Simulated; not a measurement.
## Molecular dynamics, with input and output: CH5BrOSi2 (part 1 of 2)

System: CH5BrOSi2, SMILES [SiH3]C1(Br)O[SiH2]1.
Method: RKS BLYP-d3bj/def2-SVP.

The geometry comes from this level: PBE0-D4/def2-TZVP.

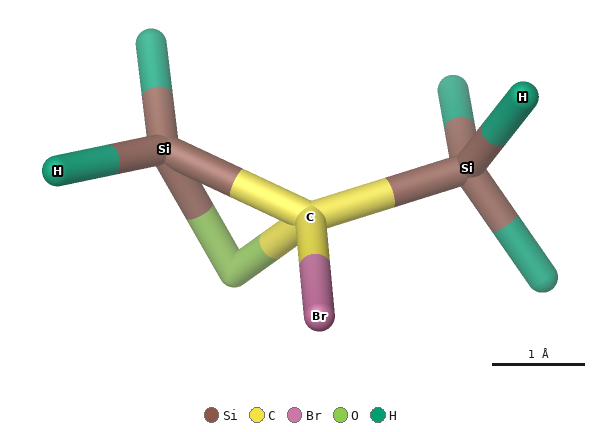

**Figure 1.** The structure as given in the input (stick view, seen at a tilt). Bond lengths as drawn: Br–C 1.96 Å, C–O 1.44 Å, C–Si 1.81 to 1.88 Å, H–Si 1.47 to 1.49 Å and O–Si 1.67 Å.

**Input**
```yaml
crystal:
  periodic: [false, false, false]
  atoms:
    - {symbol: Si, position_ang: [-1.373506, -0.779091, 0.255706]}
    - {symbol: C, position_ang: [0.325819, -0.260176, -0.345951]}
    - {symbol: Br, position_ang: [0.757737, -1.151260, -2.032600]}
    - {symbol: O, position_ang: [1.396276, -0.338267, 0.620645]}
    - {symbol: Si, position_ang: [1.269231, 1.234566, 0.061664]}
    - {symbol: H, position_ang: [-1.658081, -0.030638, 1.508901]}
    - {symbol: H, position_ang: [-2.369230, -0.424281, -0.783792]}
    - {symbol: H, position_ang: [-1.393110, -2.239018, 0.518462]}
    - {symbol: H, position_ang: [0.798149, 2.229696, 1.046385]}
    - {symbol: H, position_ang: [2.329813, 1.707370, -0.846421]}
basis:
  gaussian: {orbitals: def2-SVP}
hamiltonian: {xc: {name: BLYP}, dispersion: d3bj}
md: {timestep: 1 fs, n_steps: 20, ensemble: nve, temperature: 1500, initial_velocities: maxwell_boltzmann, seed: 273}
```

Run on 4 threads of Arm Neoverse V2, 23 GiB of memory available, shared host.

Run as:
```bash
dft run in.yaml --threads 4 --pin off --events-out ev --progress --plain --max-ram 10444MiB
```

**What the program printed**
```
Functional definition: BLYP
  name "BLYP"
  cite "Becke, Phys. Rev. A 38, 3098 (1988) doi:10.1103/PhysRevA.38.3098"
  cite "Lee, Yang & Parr, Phys. Rev. B 37, 785 (1988) doi:10.1103/PhysRevB.37.785"
  parameter beta = 0.0042
  parameter a = 0.04918
  parameter b = 0.132
  parameter c = 0.2533
  parameter d = 0.349
  exchange = b88_x(beta = beta)
  correlation = lyp_c(a = a, b = b, c = c, d = d)
1328 factors; their error is unknown
mean field evaluation 1: about -88941.4705 eV, gradient 6.0e1 eV
mean field evaluation 2: about -88875.1659 eV, gradient 1.7e2 eV
mean field evaluation 4: about -88948.2912 eV, gradient 2.6e1 eV
mean field evaluation 8: about -88949.6601 eV, gradient 9.8e-2 eV
mean field evaluation 16: about -88949.5329 eV, gradient 6.3e-5 eV
mean field -88949.53288047 eV, -3268.8350411985 hartree, gradient 6.3e-5 eV, S^2 0.000000; 0 other end points of the search recorded, 0 dependent functions left out
the calculation of the forces begins
reference -88949.53326126 eV, -3268.8350551921 hartree; 41, 41 occupied and 80, 80 virtual orbitals, 1328 factors
md step     0: t =     0.00 fs  T =  1500.0 K  F+E_penalty+E_count = -88950.17764337 eV  E_kin = 1.551120 eV  conserved = -88948.62652338 eV  (28 SCF iters)
these checks for a lower state are left out or cut short: starts, cluster_reference, orbital_swaps, neighbouring_geometries, increment
1328 factors; their error is unknown
mean field -88949.45296464 eV, -3268.8321043458 hartree, gradient 1.9e-5 eV, S^2 0.000000; 0 other end points of the search recorded, 0 dependent functions left out
[... from here on the field's lines of each further geometry are left out, up to the last ...]
md step     1: t =     1.00 fs  T =  1423.7 K  F+E_penalty+E_count = -88950.09766824 eV  E_kin = 1.472219 eV  conserved = -88948.62544925 eV  (30 SCF iters, 3 dispersion substeps)
md step     2: t =     2.00 fs  T =  1281.2 K  F+E_penalty+E_count = -88949.94769661 eV  E_kin = 1.324814 eV  conserved = -88948.62288231 eV  (29 SCF iters, 3 dispersion substeps)
md step     3: t =     3.00 fs  T =  1110.2 K  F+E_penalty+E_count = -88949.76830062 eV  E_kin = 1.148024 eV  conserved = -88948.62027648 eV  (30 SCF iters, 3 dispersion substeps)
md step     4: t =     4.00 fs  T =   949.8 K  F+E_penalty+E_count = -88949.60093005 eV  E_kin = 0.982146 eV  conserved = -88948.61878367 eV  (30 SCF iters, 3 dispersion substeps)
md step     5: t =     5.00 fs  T =   824.1 K  F+E_penalty+E_count = -88949.47050445 eV  E_kin = 0.852156 eV  conserved = -88948.61834889 eV  (30 SCF iters, 3 dispersion substeps)
md step     6: t =     6.00 fs  T =   741.4 K  F+E_penalty+E_count = -88949.38504669 eV  E_kin = 0.766641 eV  conserved = -88948.61840583 eV  (30 SCF iters, 3 dispersion substeps)
md step     7: t =     7.00 fs  T =   700.9 K  F+E_penalty+E_count = -88949.34354819 eV  E_kin = 0.724769 eV  conserved = -88948.61877947 eV  (31 SCF iters, 3 dispersion substeps)
md step     8: t =     8.00 fs  T =   696.3 K  F+E_penalty+E_count = -88949.33950435 eV  E_kin = 0.720016 eV  conserved = -88948.61948828 eV  (30 SCF iters, 3 dispersion substeps)
md step     9: t =     9.00 fs  T =   717.1 K  F+E_penalty+E_count = -88949.36173050 eV  E_kin = 0.741505 eV  conserved = -88948.62022549 eV  (30 SCF iters, 3 dispersion substeps)
md step    10: t =    10.00 fs  T =   753.0 K  F+E_penalty+E_count = -88949.39912522 eV  E_kin = 0.778636 eV  conserved = -88948.62048964 eV  (31 SCF iters, 3 dispersion substeps)
md step    11: t =    11.00 fs  T =   799.9 K  F+E_penalty+E_count = -88949.44745288 eV  E_kin = 0.827171 eV  conserved = -88948.62028148 eV  (31 SCF iters, 3 dispersion substeps)
md step    12: t =    12.00 fs  T =   859.0 K  F+E_penalty+E_count = -88949.50865216 eV  E_kin = 0.888297 eV  conserved = -88948.62035503 eV  (31 SCF iters, 3 dispersion substeps)
md step    13: t =    13.00 fs  T =   927.3 K  F+E_penalty+E_count = -88949.58012469 eV  E_kin = 0.958852 eV  conserved = -88948.62127252 eV  (30 SCF iters, 3 dispersion substeps)
md step    14: t =    14.00 fs  T =   990.7 K  F+E_penalty+E_count = -88949.64709337 eV  E_kin = 1.024508 eV  conserved = -88948.62258553 eV  (30 SCF iters, 3 dispersion substeps)
md step    15: t =    15.00 fs  T =  1030.5 K  F+E_penalty+E_count = -88949.68899652 eV  E_kin = 1.065588 eV  conserved = -88948.62340898 eV  (30 SCF iters, 3 dispersion substeps)
md step    16: t =    16.00 fs  T =  1034.3 K  F+E_penalty+E_count = -88949.69272155 eV  E_kin = 1.069536 eV  conserved = -88948.62318584 eV  (32 SCF iters, 3 dispersion substeps)
md step    17: t =    17.00 fs  T =  1005.1 K  F+E_penalty+E_count = -88949.66135771 eV  E_kin = 1.039397 eV  conserved = -88948.62196065 eV  (31 SCF iters, 3 dispersion substeps)
md step    18: t =    18.00 fs  T =   959.7 K  F+E_penalty+E_count = -88949.61298862 eV  E_kin = 0.992371 eV  conserved = -88948.62061800 eV  (30 SCF iters, 3 dispersion substeps)
md step    19: t =    19.00 fs  T =   915.8 K  F+E_penalty+E_count = -88949.56728024 eV  E_kin = 0.947060 eV  conserved = -88948.62022000 eV  (31 SCF iters, 3 dispersion substeps)
the calculation of the forces begins
reference -88948.91866568 eV, -3268.8124692213 hartree; 41, 41 occupied and 80, 80 virtual orbitals, 1328 factors
1328 factors; their error is unknown
mean field evaluation 192: about -88948.9183 eV, gradient 2.7e-2 eV
mean field -88948.91827421 eV, -3268.8124548350 hartree, gradient 9.2e-6 eV, S^2 0.000000; 1 other end points of the search recorded, 0 dependent functions left out
the calculation of the forces begins
reference -88948.91866568 eV, -3268.8124692213 hartree; 41, 41 occupied and 80, 80 virtual orbitals, 1328 factors
md step    20: t =    20.00 fs  T =   879.6 K  F+E_penalty+E_count = -88949.53033222 eV  E_kin = 0.909611 eV  conserved = -88948.62072149 eV  (29 SCF iters, 3 dispersion substeps)
```

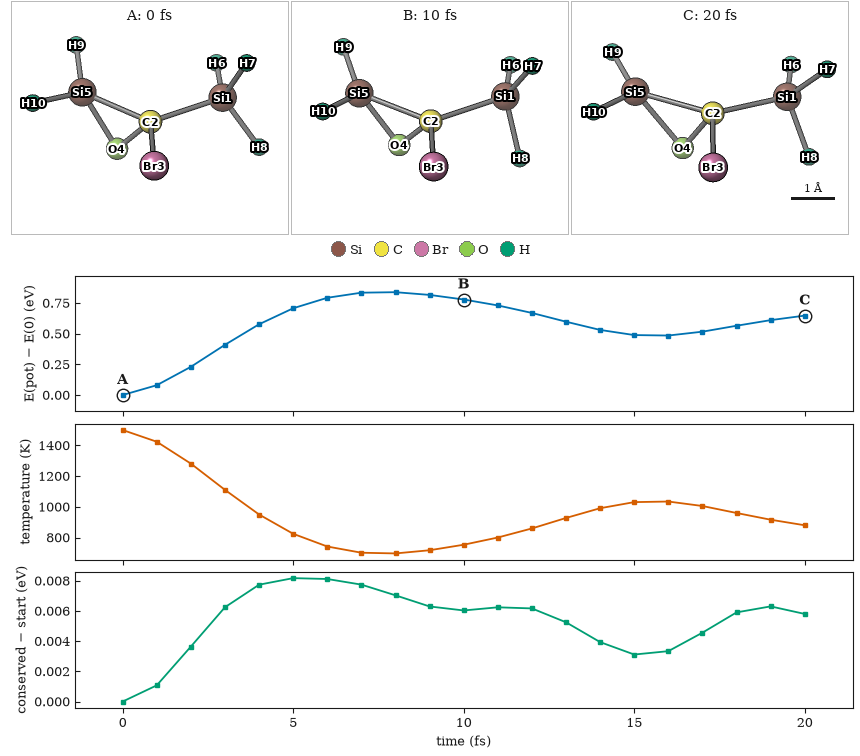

**Figure 2.** Frames of the molecular dynamics (ball-and-stick, seen at a tilt) above the curves, on which the letters mark them. The trajectory kept here has 21 frames over 20 fs. The temperature starts at 1500 K, ranges from 696 to 1500 K and averages 923 K over the second half. The potential energy ends 0.647 eV above its first value. The conserved quantity stays within 0.0082 eV. After an unweighted best fit of the last frame on the first, the root-mean-square displacement is 0.31 Å, and H9 has moved furthest (0.57 Å).

```
Total energy: -88949.53072370 eV, -3268.8349619384 hartree
Atom 0 at    -1.477272    -0.825237     0.363996 Å, force    -0.134224    -1.580896    -2.092047 eV/Å
Atom 1 at     0.155758    -0.127737    -0.400520 Å, force     2.159905     0.294771     1.478376 eV/Å
Atom 2 at     0.797026    -1.170048    -2.079521 Å, force    -0.635674     0.530571     0.416450 eV/Å
Atom 3 at     1.268199    -0.405385     0.671317 Å, force    -0.981423     2.444229    -1.372095 eV/Å
Atom 4 at     1.393024     1.340195     0.074678 Å, force    -0.508271    -3.031828    -0.400001 eV/Å
Atom 5 at    -1.925263    -0.262796     1.615834 Å, force    -0.049468     0.706237     0.823718 eV/Å
Atom 6 at    -2.681964    -0.824171    -0.662138 Å, force     0.942269     0.180718     0.716477 eV/Å
Atom 7 at    -1.072098    -2.290691     0.579064 Å, force    -0.279182     0.556094     0.034888 eV/Å
Atom 8 at     1.353207     2.411363     1.124987 Å, force    -0.238378    -0.165834    -0.090049 eV/Å
Atom 9 at     2.420471     1.528627    -1.028621 Å, force    -0.275555     0.065939     0.484285 eV/Å
Dipole moment:    -0.037054     0.641460     0.185094 e Å
```

**Trajectory as extended XYZ (Å, eV, eV/Å), 20 of the 21 frames kept, from step=0 to step=20**
```
10
Properties=species:S:1:pos:R:3:forces:R:3 step=0 time_fs=0.0 energy=-88950.17764 temperature=1500.0
Si   -1.3735   -0.7791    0.2557   -0.2232  -0.0275   0.1020
C     0.3258   -0.2602   -0.3460   -0.4238  -0.1281  -0.0439
Br    0.7577   -1.1513   -2.0326    0.1765  -0.4154  -0.8053
O     1.3963   -0.3383    0.6206    0.4583  -1.2652   0.8745
Si    1.2692    1.2346    0.0617    0.1741   1.6523  -0.2440
H    -1.6581   -0.0306    1.5089   -0.0654   0.1134   0.2092
H    -2.3692   -0.4243   -0.7838   -0.1910   0.0516  -0.1549
H    -1.3931   -2.2390    0.5185   -0.0053  -0.2395   0.0512
H     0.7981    2.2297    1.0464   -0.0669   0.1734   0.1690
H     2.3298    1.7074   -0.8464    0.1666   0.0849  -0.1576
10
Properties=species:S:1:pos:R:3:forces:R:3 step=1 time_fs=1.0 energy=-88950.09767 temperature=1423.7
Si   -1.3813   -0.7789    0.2633   -0.0955  -0.3757  -0.8135
C     0.3324   -0.2615   -0.3471   -1.1372   0.0506  -0.2247
Br    0.7597   -1.1518   -2.0343    0.1779  -0.4243  -0.7872
O     1.3809   -0.3240    0.6093    0.9482  -2.0694   1.5175
Si    1.2757    1.2313    0.0682    0.2081   2.3087  -0.8075
H    -1.6763   -0.0755    1.5051   -0.1657   0.4298   0.6575
H    -2.3960   -0.4253   -0.8038    0.1589  -0.1201   0.2485
H    -1.3166   -2.2466    0.5233   -0.1493  -0.1149  -0.0002
H     0.8254    2.2410    1.0417   -0.0722   0.2043   0.2331
H     2.3197    1.6693   -0.8847    0.1267   0.1111  -0.0235
10
Properties=species:S:1:pos:R:3:forces:R:3 step=2 time_fs=2.0 energy=-88949.94770 temperature=1281.2
Si   -1.3891   -0.7787    0.2706    0.0783  -0.7564  -1.5438
C     0.3380   -0.2627   -0.3485   -1.8260   0.2435  -0.4382
Br    0.7616   -1.1525   -2.0362    0.1760  -0.4318  -0.7639
O     1.3662   -0.3111    0.5989    1.4393  -2.8717   2.1746
Si    1.2822    1.2288    0.0745    0.2591   3.0015  -1.3571
H    -1.6961   -0.1162    1.5075   -0.2532   0.6670   1.0130
H    -2.4212   -0.4274   -0.8215    0.4342  -0.2536   0.5713
H    -1.2415   -2.2553    0.5281   -0.3065   0.0766  -0.0563
H     0.8519    2.2542    1.0393   -0.0590   0.1954   0.2559
H     2.3109    1.6323   -0.9232    0.0578   0.1296   0.1445
10
Properties=species:S:1:pos:R:3:forces:R:3 step=3 time_fs=3.0 energy=-88949.76830 temperature=1110.2
Si   -1.3969   -0.7789    0.2774    0.2744  -1.0576  -1.9441
C     0.3422   -0.2638   -0.3502   -2.4456   0.4474  -0.6562
Br    0.7636   -1.1531   -2.0381    0.1693  -0.4368  -0.7357
O     1.3523   -0.2998    0.5898    1.8933  -3.6128   2.7957
Si    1.2888    1.2274    0.0804    0.3039   3.6604  -1.8477
H    -1.7184   -0.1505    1.5197   -0.2895   0.7628   1.1436
H    -2.4422   -0.4320   -0.8337    0.6149  -0.3435   0.7905
H    -1.1693   -2.2633    0.5324   -0.4751   0.2836  -0.1052
H     0.8779    2.2693    1.0394   -0.0309   0.1455   0.2374
H     2.3026    1.5966   -0.9603   -0.0148   0.1511   0.3217
10
Properties=species:S:1:pos:R:3:forces:R:3 step=4 time_fs=4.0 energy=-88949.60093 temperature=949.8
Si   -1.4045   -0.7794    0.2835    0.4582  -1.2151  -1.9552
C     0.3444   -0.2645   -0.3525   -2.9463   0.6593  -0.8408
Br    0.7656   -1.1539   -2.0402    0.1567  -0.4383  -0.7030
O     1.3395   -0.2908    0.5823    2.2655  -4.2270   3.3213
Si    1.2954    1.2272    0.0856    0.3247   4.2024  -2.2411
H    -1.7434   -0.1776    1.5428   -0.2494   0.7043   0.9858
H    -2.4574   -0.4399   -0.8383    0.6997  -0.3925   0.9032
H    -1.1017   -2.2685    0.5356   -0.6453   0.4604  -0.1385
H     0.9036    2.2858    1.0417    0.0053   0.0637   0.1863
H     2.2941    1.5623   -0.9943   -0.0691   0.1827   0.4821
```

The run behind this (10 atoms in its input) needed 30 s of wall time on 4 threads of Arm Neoverse V2. The machine was shared with other jobs. The program was a development build.
